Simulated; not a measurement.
## From J_ij to an ordering temperature, by hand: CrCl3

Task: from a short table of exchange couplings for CrCl3, derive the molecular field and what follows from it.

Calculated with an electronic-structure code; PBE with U = 3.5 eV on Cr d; plane-wave spin-polarised DFT, collinear, default PAW files, exchange couplings from one run's states.

**1. The starting structure**

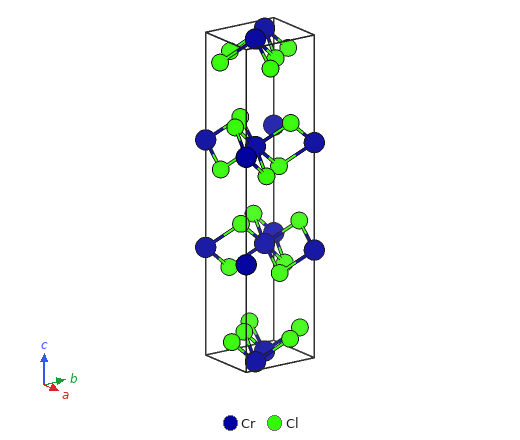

The cell as given, slightly off an axis (chromium blue, chlorine green). This picture shows the conventional cell, with its axes. Bonds to atoms that aren't drawn are left out. Some periodic images of atoms are drawn too.

**2. The couplings**

input.yaml reads:

```yaml
crystal:
  lattice:
    - [2.9980550308, 1.7309278791, 5.9617363935]
    - [-2.9980550308, 1.7309278791, 5.9617363935]
    - [0.0, -3.4618557582, 5.9617363935]
  atoms:
    - { symbol: Cr, position: [0.33346941, 0.33346941, 0.33346941], spin: 2.8 }
    - { symbol: Cr, position: [0.66653059, 0.66653059, 0.66653059], spin: 2.8 }
    - { symbol: Cl, position: [0.7189922, 0.07437532, 0.43065408] }
    - { symbol: Cl, position: [0.92562468, 0.56934592, 0.2810078] }
    - { symbol: Cl, position: [0.07437532, 0.43065408, 0.7189922] }
    - { symbol: Cl, position: [0.56934592, 0.2810078, 0.92562468] }
    - { symbol: Cl, position: [0.2810078, 0.92562468, 0.56934592] }
    - { symbol: Cl, position: [0.43065408, 0.7189922, 0.07437532] }
magnetization:
  spin_polarized: true
kpoints:
  mp_grid: { grid: [6, 6, 6] }
  band_path:
    path:
      - [0.0, 0.0, 0.0]
      - [-0.5, -0.5, -0.5]
      - [-0.5, -0.222864704, -0.777135296]
      - [-0.222864704, 0.222864704, -0.5]
      - [0.0, 0.0, -0.5]
      - [0.0, 0.0, 0.0]
      - [0.0, 0.361432352, -0.361432352]
    npoints: 11
hamiltonian:
  xc: pbe
  hubbard:
    sites: [{ species: Cr, l: d, u_eff: 3.5, starting_ns: occupation_matrices }]
scf:
  occupations: { method: fermi_dirac, width: 0.1 }
  lower_state_search: "off"
output:
  write_bands: true
  eigenstates:
    nscf_kmesh: { grid: [6, 6, 6] }
    top_band: c52
    exchange_couplings: { magnetic: [{ species: Cr }] }
checkpoint:
  read: ground.run
```

Started as:

```bash
> dft run input.yaml --threads 4 --pin off --max-ram 8192MiB --backend cpu --events-out ev --progress --plain --runs-dir out
```

Numbers of over 12 decimals in the logs are rounded to 6 here.

The program printed:

```text
[...]
k-point 0 ↑: bands = [... 31 lower, 1.9100, 2.1356, 2.5436, 2.6063, 2.6063, 2.8384, 2.8384, 5.5225, ... 7 higher]
  k-point 1 ↑: bands = [... 31 lower, 1.9378, 2.1699, 2.5229, 2.5621, 2.6092, 2.7478, 2.8795, 5.4843, ... 7 higher]
  k-point 2 ↑: bands = [... 31 lower, 2.0315, 2.2762, 2.3906, 2.4886, 2.6077, 2.7121, 2.9497, 5.4416, ... 7 higher]
  k-point 39 ↓: bands = [... 31 lower, 2.5310, 7.0663, 7.0663, 7.2277, 7.2277, 7.3053, 7.3275, 7.6044, ... 7 higher]
Occupation matrices written to <dir>
[key lines of the parts left out:]
SCF converged after 20 iterations
Magnetization: 6.0000 μB (38.0000 up, 32.0000 down)
Free energy (F): -13237.601585 eV
Fermi energy:    4.153976 eV
```

It took 5.1 min on 4 threads of Arm Neoverse V2, shared host; peak memory 1.9 GiB.

This run about the ferromagnetic state, at constrained moments, gave the couplings below. The convention is E = −Σ J_ij e_i·e_j over ordered pairs of unit vectors, so every pair counts twice and J > 0 favours parallel moments. The Cr atoms that carry the moments see the same couplings, so one of them stands for all; s is +1 for neighbours whose moment is parallel in this state and −1 for opposed ones.

```tsv
distance (Å)	neighbours z	s	J (meV)
3.46	3	+1	4.15
5.96	1	+1	0.0124
6.00	6	+1	0.165
```

Shells beyond 6.00 Å are left out: from this cut on the running sum stays, over the next shells, within 2.5 % of the sum out to 11.9 Å, so closeness to the program's value is partly built in; the exercise shows the formula.

**3. The molecular field**

Replace the neighbours of one spin by their thermal mean, ⟨e_j⟩ = s_j m ẑ. Since each pair enters the energy twice, the spin feels E = −h e_z with h = 2 J₀ m and J₀ = Σ z s J. A classical unit vector in this field has m = L(h/k_BT), and the Langevin function starts as L(x) ≈ x/3. A solution with m ≠ 0 first appears where 2 J₀/(3 k_BT) = 1.

| distance (Å) | z × s × J | term (meV) | running J₀ (meV) | 2 J₀/3k_B (K) |
| --- | --- | --- | --- | --- |
| 3.46 | 3 × (+1) × (4.15) | 12.5 | 12.5 | 96.3 |
| 5.96 | 1 × (+1) × (0.0124) | 0.0124 | 12.5 | 96.4 |
| 6.00 | 6 × (+1) × (0.165) | 0.99 | 13.5 | 104 |

With k_B = 0.08617 meV/K: T = 2 × 13.45 / (3 × 0.08617) = 104 K. The program, summing all shells, gives 105 K.

**4. Energies of other orders**

The energy of a collinear order is −Σ z s J a spin, with the signs s of that order. Summed by program over every pair out to 11.9 Å, against the free energies of self-consistent runs at a smearing of 0.1 eV (meV a magnetic atom, above «ferro ++»; q in fractions of the reciprocal vectors of the smallest cell):

| typed order | from the couplings | self-consistent | largest moment (μB) |
| --- | --- | --- | --- |
| antiferro q=(0,0,1/2) +−+− | 9.54 | 8.31 | 2.80 |
| antiferro q=(0,1/2,1/2) +−−+ | 9.63 | 8.39 | 2.80 |
| antiferro q=(0,0,1/2) +−−+ | 18.1 | 15.5 | 2.79 |
| antiferro +− | 24.8 | 20.4 | 2.78 |
| antiferro q=(1/2,1/2,1/2) +−+− | 24.9 | 20.6 | 2.78 |

**5. Results**

```yaml
j0_from_the_table: 13.5 meV
mean_field_temperature_by_hand: 104 K
mean_field_temperature_of_the_program: 105 K
```

In words: The table gives J₀ = 13.5 meV and a mean-field temperature of 104 K, 0.70 % from the program's value. Summed by distance, the neighbours at 3.46 Å support the order most, with 12.5 meV. The couplings miss the energies of the other orders by up to 21 %; leaving out the last 1 Å of pairs moves the sums by under 0.01 meV. Fluctuations lower the estimate: 44.9 K by Tyablikov, against 105 K in mean field. The measured 15 K (Neel temperature, onset of (0,0,9/2) magnetic Bragg peak; “Gapless Dirac magnons in CrCl3” (2021, arxiv:2110.10771)) is not set against the computed temperatures: the state computed is of another kind than the measured one, or its couplings lead away from it.

**Limits.** This exercise is set only for crystals whose listed pairs give the program's mean-field value within 4 %, so that agreement is no test of the method. Temperatures are for classical spins of fixed length. The cell is a computed entry of a database, at its computed volume; whether it is the phase that this substance takes at low temperature was not checked, so the results belong to this structure alone. Left out of this account: 1 Monte Carlo run that failed a check (kept pairs that miss the full mean field or do not join the spins in all directions, a cold end out of equilibrium, or a doubtful anisotropy). The program's own search for lower states was off in the run that this rests on.

[Logs and program files are shortened in this print: banners, set-up blocks, solver, clock and traceback lines can be left out without a mark of their own.]

[Logs are printed without paths, hosts, clocks, repeated set-up lines and the standing remarks that a program may print on its own settings, such as how far it seeks lower states.]

[Hosts, paths, dates, database ids (printed as entryN), source tags and the programs' standing remarks are cut or masked in the printed files.]

[Where a cell is said to come from a database of computed structures, the database is the Materials Project.]
